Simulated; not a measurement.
# Phonon dispersion of InAs

InAs in the cubic space group Fm3̄m, a = 5.652 Å. The plot shows phonons computed with PBEsol by density-functional perturbation theory on 4 × 4 × 4 wavevectors (a plane-wave cutoff of 420 eV and 12 × 12 × 12 k-points), at the computed lattice constants. The density of states is smoothed a little.

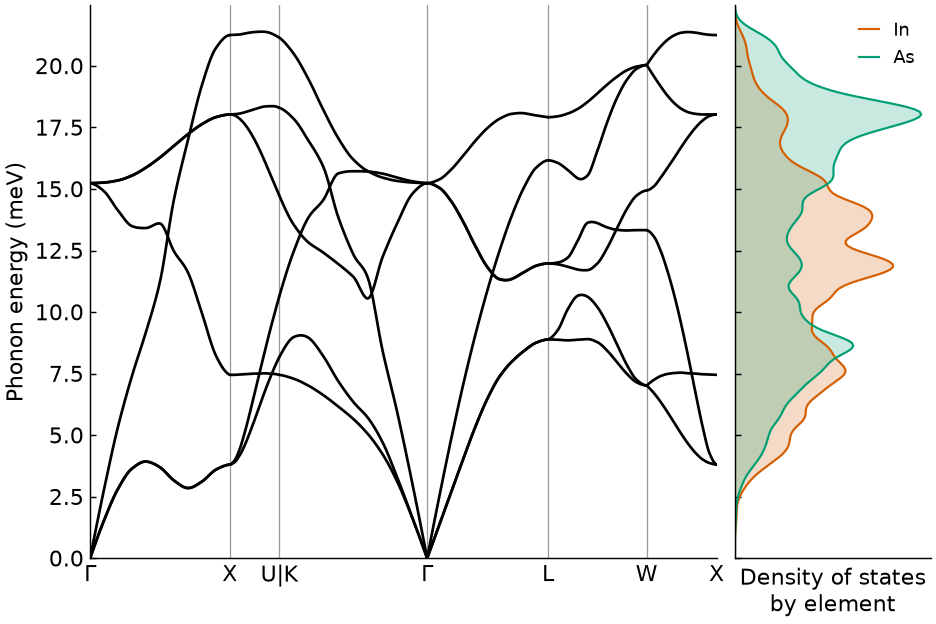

Six branches are drawn, three for each of the two atoms of the primitive cell. On the lines shown the spectrum ends at 21.4 meV, between U and X, about 40 % of the way from U. Half of the modes lie below 12.4 meV. Along Γ–X, for example, the two lowest branches coincide: they are the transverse acoustic pair, which reaches 3.8 meV at X.

InAs normally takes another structure (F4̄3m).

Cost of the run (DFPT phonons, PBEsol, InAs, 2 atoms, k-mesh 12×12×12, cutoff 420 eV, q-mesh 4×4×4): 4.5 min of wall time on 4 threads of Arm Neoverse V2, shared host.
